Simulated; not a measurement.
**Si3N4 (I-43d): band gap by G0W0 on LDA**

Aim: the quasiparticle gap of Si3N4 (I-43d), starting from LDA.

Program: an electronic-structure code. Level of theory: LDA, then G0W0 on it, plane waves, PAW. Results are calculated unless marked as measured.

**1. Set-up**

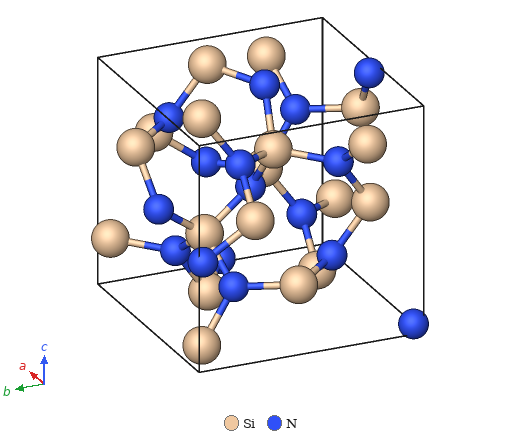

Start, viewed from a free direction; silicon light orange, nitrogen blue. This picture shows the conventional cell, with its axes. Bonds to atoms that aren't drawn are left out. Some periodic images of atoms are drawn too.

As a file:

```
Si N
1.0
    -3.23735    3.23735    3.23735
     3.23735   -3.23735    3.23735
     3.23735    3.23735   -3.23735
Si N
6 8
Direct
  0.25000 0.12500 0.87500
  0.87500 0.25000 0.12500
  0.75000 0.37500 0.62500
  0.62500 0.75000 0.37500
  0.12500 0.87500 0.25000
  0.37500 0.62500 0.75000
  0.56280 0.56280 0.56280
  0.43720 0.50000 0.00000
  0.50000 0.00000 0.93720
  0.00000 0.43720 0.50000
  0.93720 0.50000 0.00000
  0.06280 0.06280 0.06280
  0.00000 0.93720 0.50000
  0.50000 0.00000 0.43720
```

The cell and positions come from the Crystallography Open Database and are kept as given unless a step says otherwise. This is not the form that Si3N4 usually takes at ambient conditions. The default PAW set here is soft_2. Its files were made with PBE.

**2. Bands along the symmetry lines**

Levels along a band path and on the mesh show where this functional puts the band edges.

This step: DFT, LDA, plane waves, PAW.

input.yaml reads:

```yaml
crystal:
  lattice:
    - [-3.23735, 3.23735, 3.23735]
    - [3.23735, -3.23735, 3.23735]
    - [3.23735, 3.23735, -3.23735]
  atoms:
    - { symbol: Si, position: [0.25, 0.125, 0.875] }
    - { symbol: Si, position: [0.875, 0.25, 0.125] }
    - { symbol: Si, position: [0.75, 0.375, 0.625] }
    - { symbol: Si, position: [0.625, 0.75, 0.375] }
    - { symbol: Si, position: [0.125, 0.875, 0.25] }
    - { symbol: Si, position: [0.375, 0.625, 0.75] }
    - { symbol: "N", position: [0.5628, 0.5628, 0.5628] }
    - { symbol: "N", position: [0.4372, 0.5, 0.0] }
    - { symbol: "N", position: [0.5, 0.0, 0.9372] }
    - { symbol: "N", position: [0.0, 0.4372, 0.5] }
    - { symbol: "N", position: [0.9372, 0.5, 0.0] }
    - { symbol: "N", position: [0.0628, 0.0628, 0.0628] }
    - { symbol: "N", position: [0.0, 0.9372, 0.5] }
    - { symbol: "N", position: [0.5, 0.0, 0.4372] }
kpoints:
  mp_grid: { grid: [6, 6, 6] }
  band_path:
    path:
      - [[0.0, 0.0, 0.0], [0.5, -0.5, 0.5], [0.0, 0.0, 0.5], [0.0, 0.0, 0.0], [0.25, 0.25, 0.25], [0.5, -0.5, 0.5]]
      - [[0.25, 0.25, 0.25], [0.0, 0.0, 0.5]]
    npoints: 10
hamiltonian:
  xc: lda
scf:
  occupations: { method: fermi_dirac, width: 0.02 }
  n_extra_bands: 8
output:
  eigenvalues: true
  forces: true
  stress: true
  write_density: true
  write_potential: true
  elf: true
  volumetric_format: npy
```

The run is started by

```
$ dft run input.yaml --threads 3 --pin off --max-ram 92160MiB --backend cuda --events-out ev --progress --plain --runs-dir out --devices 1 --max-vram 13GiB
```

Numbers of over 12 decimals in the logs are rounded to 6 here.

The program printed:

```text
scf.n_extra_bands = 8 over 32 filled bands (N_el = 64.0): the run solves 40 bands
GPUs: using 1 of 1 available (devices: 1).
Engine: dft, x86_64-unknown-linux-gnu
Pseudopotentials: kind: paw
Pseudopotential: Si, paw, valence charge 4, recommended cutoff 420 eV (normal), Si.paw
Pseudopotential: N, paw, valence charge 5, recommended cutoff 420 eV (normal), N.paw
Functional definition: SPW92
  exchange = slater_x
  correlation = pw_c
device memory: the entry about to start is reckoned to put 3.1 GiB on a device that reports 68.6 GiB free (of which the cap on the GPU budget leaves the run 13.0 GiB)
GPU FFT provider: cuFFT
GPU libraries: cuBLAS 13.8.2, cuFFT 12.4.0, cuSOLVER 12.3.4
Crystal: 14 atoms, lattice volume = 135.715 Å³
Basis set: ecut = 420 eV, 2659 PW (Γ)
Bands: 40, of which v1, the nominal top of the filled ones, is band 32 counted from 1 (31 counted from 0)
Symmetry: 24 space group operations
Space group: I-43d (ITA 220), of the structure as read, at distance tolerance 5.1e-5 Å
k-points: 16 of 216 (time reversal used)
Non-local potential: Si, projectors of the file, l = 0: 2, l = 1: 2, l = 2: 2
Non-local potential: N, projectors of the file, l = 0: 2, l = 1: 2, l = 2: 1
PAW form: soft (Blöchl's): semilocal exchange-correlation on the pseudo side does not see the compensation charge
PAW frozen core: Si, regenerated for the run's functional, and the local potential with it (the file was generated under x = pbe(κ = 0.804, μ = 0.219515), c = pbe(β = 0.066725))
PAW frozen core: N, regenerated for the run's functional, and the local potential with it (the file was generated under x = pbe(κ = 0.804, μ = 0.219515), c = pbe(β = 0.066725))
PAW one-centre angular grid: Si, 110 points (default); XC on 64 Gauss nodes
PAW one-centre angular grid: N, 110 points (default); XC on 64 Gauss nodes
Initial density: superposition of atomic densities (neutral atoms: chi_scale 0, normalization atom), corrected by the library's trained network
Initial wavefunctions: pseudopotential atomic-orbital guess
GPU buffer pool allocated for 64000 grid points (all kernels)
GPU transforms: local potential and band sums: pruned to the plane-wave sphere, on 40×40×40
Functional: x = slater, c = lda
SCF iter   1: F=—  HF=-6659.555117 eV  |F-HF|=—  |Δ(HF+E_count)|=         —  Δρ=1.09e-2  dr2=1.61e-1  ethr=1.77e-3  ⟨swp⟩=7.9  Hψ=3274  notcnv=0  defer=2
preconditioner: auto → Resta (q_TF=auto, 2.407 Å⁻¹)  ε∞=4.9  [insulator: Δε(μ)=3.792 eV  Ē_g=12.887 eV  σ=0.020 eV  W_gap=1.00  n_scr=42 (ndim 8)  ℏωp=25.5 eV  f_vac=0.000  D(μ)=0.00/eV (n_scr^D=0)  ε∞_Penn≈4.9]
SCF iter   2: F=—  HF=-6659.508889 eV  |F-HF|=—  |Δ(HF+E_count)|=   4.62e-2  Δρ=3.80e-3  dr2=1.05e-2  ethr=2.51e-4  ⟨swp⟩=2.2  Hψ=1252  notcnv=0  defer=34
SCF iter   3: F=—  HF=-6659.505769 eV  |F-HF|=—  |Δ(HF+E_count)|=   3.12e-3  Δρ=1.57e-3  dr2=1.61e-3  ethr=1.64e-5  ⟨swp⟩=2.3  Hψ=1051  notcnv=0  defer=34
SCF iter   4: F=—  HF=-6659.505147 eV  |F-HF|=—  |Δ(HF+E_count)|=   6.22e-4  Δρ=1.03e-4  dr2=9.89e-6  ethr=2.52e-6  ⟨swp⟩=2.0  Hψ=1112  notcnv=0  defer=34
SCF iter   5: F=—  HF=-6659.505063 eV  |F-HF|=—  |Δ(HF+E_count)|=   8.38e-5  Δρ=1.61e-5  dr2=3.12e-7  ethr=1.55e-8  ⟨swp⟩=2.2  Hψ=987  notcnv=0  defer=34
SCF iter   6: F=-6659.505063 eV  HF=-6659.505063 eV  |F-HF|=6.60e-10  |Δ(HF+E_count)|=   2.36e-8  Δρ=2.92e-6  dr2=9.11e-9  ethr=1.56e-10  ⟨swp⟩=15.6  Hψ=4901  notcnv=0
SCF 1 converged in 6 iterations: F = -6659.505063 eV  dr2 = 9.11e-9
  greatest PAW one-centre occupation: 0.780 electrons in one spin orbital (limit 2), on the N atom at site 12 (counted from 0), in its partial waves of l = 0
device memory: the entry about to start is reckoned to put 2.3 GiB on a device that reports 66.4 GiB free (of which the cap on the GPU budget leaves the run 13.0 GiB)
NSCF: frozen V_eff on 62 k-points
SCF converged after 6 iterations
Free energy (F): -6659.505063 eV
Harris-Foulkes:  -6659.505063 eV  (|F-HF|=6.60e-10)
Internal energy: -6659.505063 eV  (E = F + TS)
E sigma→0 (E₀):  -6659.505063 eV
Fermi energy:    11.039978 eV
--- Per-component energies (eV) ---
  E_band       = 123.277426
  E_kinetic    = 1343.326409
  E_local      = -1760.783927  (includes V_loc(G=0)·N_el)
  E_nonlocal   = 525.646880
  E_hartree    = 553.439450
  E_xc         = -817.002816
  E_vxc        = -907.674260  (∫ρ·V_xc dr)
  E_paw        = -3866.975622  (= ΣΔE_a)
  E_vpaw       = -184.119587  (= ΣTr[D̂ρ^β])
  E_aug_tail   = 0.000799  (compensation charges beyond the density's cutoff)
  E_ewald      = -2638.302572
  E_core_change = 1.146337  (= ΣΔE_core)
  E_smearing   = -0.000000  (= −TS)
  E_closure    = -0.000000  (closes the sum)
  Σ components = -6659.505063   (vs F -6659.505063, Δ=0.00e0)
--- Forces (eV/Å), atoms counted from 1 ---
  atom   1  Si    -0.00000000     0.00000000    -0.00000000
  atom   2  Si    -0.00000000    -0.00000000     0.00000000
  atom   3  Si    -0.00000000    -0.00000000    -0.00000000
  atom   4  Si    -0.00000000    -0.00000000    -0.00000000
  atom   5  Si     0.00000000    -0.00000000     0.00000000
  atom   6  Si    -0.00000000    -0.00000000     0.00000000
  atom   7  N      0.02044480     0.02044480     0.02044480
  atom   8  N      0.02044480    -0.02044480    -0.02044480
  atom   9  N     -0.02044480    -0.02044480     0.02044480
  atom  10  N     -0.02044480     0.02044480    -0.02044480
  atom  11  N      0.02044480    -0.02044480    -0.02044480
  atom  12  N      0.02044480     0.02044480     0.02044480
  atom  13  N     -0.02044480     0.02044480    -0.02044480
  atom  14  N     -0.02044480    -0.02044480     0.02044480
  max |Σ_I F_I| component: 5.20e-17 eV/Å
--- Stress (GPa, compression-positive) ---
       -7.653831      -0.000000       0.000000
        0.000000      -7.653831      -0.000000
       -0.000000       0.000000      -7.653831
  P = ⅓ Tr σ = -7.6538 GPa (-76.538 kbar)
--- Band table (eV; the first three rows and the last of 16) ---
  k-point 0: bands = [... 28 lower, 8.8931, 8.8931, 8.8931, 8.9929, 13.5130, 13.5130, 13.6165, 13.6165, ... 4 higher]
  k-point 1: bands = [... 28 lower, 8.5280, 8.7224, 8.9267, 8.9453, 13.0543, 13.2103, 13.8247, 14.0987, ... 4 higher]
  k-point 2: bands = [... 28 lower, 7.7138, 8.2381, 9.0007, 9.0061, 13.3793, 13.4449, 14.3459, 14.8257, ... 4 higher]
  k-point 15: bands = [... 28 lower, 7.1239, 7.1239, 7.8368, 7.8368, 14.2965, 14.2965, 14.2965, 14.2965, ... 4 higher]
```

Run time: 13 s. Hardware: 1 × NVIDIA H100 80GB HBM3 (shared by 6 runs) with 3 threads of AMD EPYC 7R13 (Zen 3), shared host; peak memory 0.94 GiB; 5.9 s of CPU time.

In the SCF lines HF is the Harris–Foulkes energy and dr2 the Hartree energy of the density residual, in eV; the loop may stop once dr2 is under the threshold and the program's other checks hold. Hψ counts applications of the Hamiltonian.

Numbers from this step:

| Quantity | Value |
| --- | --- |
| pressure | -7.654 GPa |
| filled bands | 32 |
| gap | 3.918 eV |
| valence top at | k = (0.000, 0.333, 0.333) |
| conduction bottom at | k = (0.150, -0.150, 0.150) |
| least direct gap | 4.095 eV |

Over mesh and path the gap is 3.918 eV, from k = (0.000, 0.333, 0.333) to k = (0.150, -0.150, 0.150). The least direct gap found is 4.095 eV, at k = (0.000, 0.000, 0.200). On the 6×6×6 mesh alone the same run gives 3.930 eV, so that mesh misses an edge of LDA: 3.930 − 3.918 = +0.012 eV. The pressure in this cell is -8 GPa; the cell is kept.

The electronic bands at the labelled points (eV, zero at the top of the highest nominally filled band):

```tsv
point	band 29	band 30	band 31	band 32	band 33	band 34	band 35	band 36
Γ	-0.17	-0.17	-0.17	-0.07	4.45	4.45	4.56	4.56
H	-1.93	-1.93	-1.22	-1.22	5.24	5.24	5.24	5.24
N	-1.30	-1.30	-0.02	-0.02	4.80	4.80	5.84	5.84
Γ	-0.17	-0.17	-0.17	-0.07	4.45	4.45	4.56	4.56
P	-0.56	-0.56	-0.56	-0.56	5.59	5.59	6.45	6.45
H	-1.93	-1.93	-1.22	-1.22	5.24	5.24	5.24	5.24
jump to P	-0.56	-0.56	-0.56	-0.56	5.59	5.59	6.45	6.45
N	-1.30	-1.30	-0.02	-0.02	4.80	4.80	5.84	5.84
```

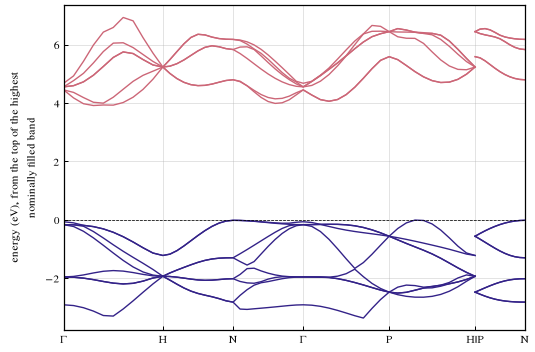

Electronic bands along the path; lines of filled and empty bands in two colours.

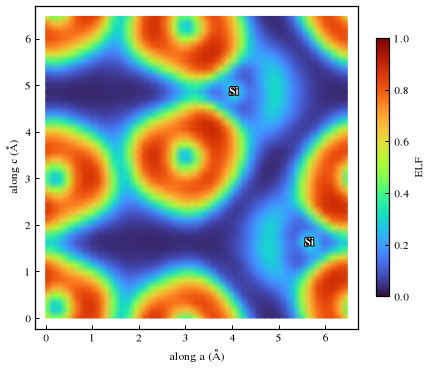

ELF in the ac plane of the conventional cell at fractional y = 0.000, with atoms of Si within 0.2 Å of it. It is the smooth field of the valence electrons, not physical close to the nuclei.

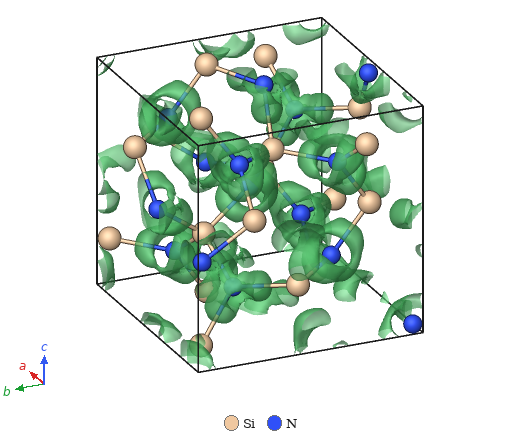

Surface of ELF = 0.81. Bonds to atoms that aren't drawn are left out.

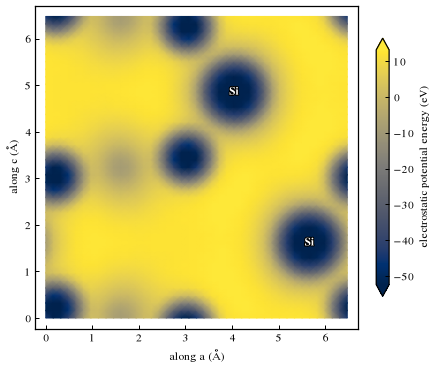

Electrostatic potential energy in the ac plane of the conventional cell at fractional y = 0.000, with atoms of Si within 0.2 Å of it. With pseudopotentials it is smooth inside the atoms' cores, unlike the true potential.

(Part 1 of 2 ends here.)

[Paths, hosts, dates, memory and timing lines, banners, echoed tables and standing remarks are left out of the program output.]

[Logs are printed without paths, hosts, clocks, repeated set-up lines and the standing remarks that a program may print on its own settings, such as how far it seeks lower states.]

[Runs of the session that timed out or met a known fault of the program may be left out.]

[Cells called generated may have been cut or substituted from an entry of the Crystallography Open Database or the Materials Project.]

[Hosts, paths, dates, database ids (printed as entryN), source tags and the programs' standing remarks are cut or masked in the printed files.]

[Where an RPA ε∞ is given, it is that of the G0W0 mesh and is not shown converged in it. Names of k-points follow the symmetry that the program found, which can be lower than the space group named. Band edges on a path are those of the sampled points; other points can move an edge, and change direct to indirect where valleys lie close.]

[Hybrid gaps are those of their k-mesh and are not shown converged in it.]
